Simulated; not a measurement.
The compound is Ti₂CS (space group P6_3/mmc, No. 194), taken as the geometry relaxed with the program, DFT PBE+D3(BJ), scalar-relativistic, plane waves, PAW.

```cif
data_structure
_symmetry_space_group_name_H-M 'P 1'
_symmetry_Int_Tables_number 1
_cell_length_a 3.1626
_cell_length_b 3.1626
_cell_length_c 11.1345
_cell_angle_alpha 90.000
_cell_angle_beta 90.000
_cell_angle_gamma 120.000
_cell_volume 96.45
loop_
_atom_site_label
_atom_site_type_symbol
_atom_site_fract_x
_atom_site_fract_y
_atom_site_fract_z
_atom_site_occupancy
Ti1 Ti 0.33333 0.66667 0.40016 1
Ti2 Ti 0.66667 0.33333 0.90016 1
Ti3 Ti 0.66667 0.33333 0.59984 1
Ti4 Ti 0.33333 0.66667 0.09984 1
C1 C 0.00000 0.00000 0.50000 1
C2 C 0.00000 0.00000 0.00000 1
S1 S 0.66667 0.33333 0.25000 1
S2 S 0.33333 0.66667 0.75000 1
```

Describe the stacking along c, naming the columns A, B, C as they first turn up.

C(A) – Ti(B) – S(C) – Ti(B) – C(A) – Ti(C) – S(B) – Ti(C) (eight layers in 11.13 Å).

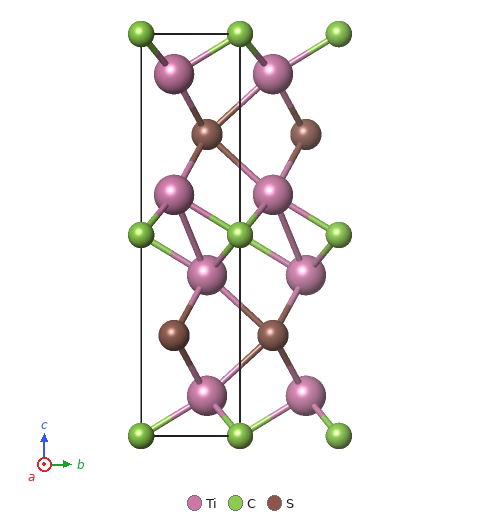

Projection along an edge of the hexagonal mesh, stacking direction c upwards. Every atom sits on one of the three columns of the mesh; call them A, B, C in the order in which they first turn up. The sequence starts with the first layer at or above the cell's origin.

Timing: the PBE+D3(BJ) cell relaxation behind this (8 atoms in its input) took 72 s of wall time on one thread of Intel Xeon Platinum 8488C (Sapphire Rapids), with a peak memory of 0.61 GiB. The command was `dft run input.yaml --threads 1 --pin off --max-ram 2048MiB --backend cpu --events-out ev --progress --plain --runs-dir out`. The host was shared, so the time is rough. The program was a development build.
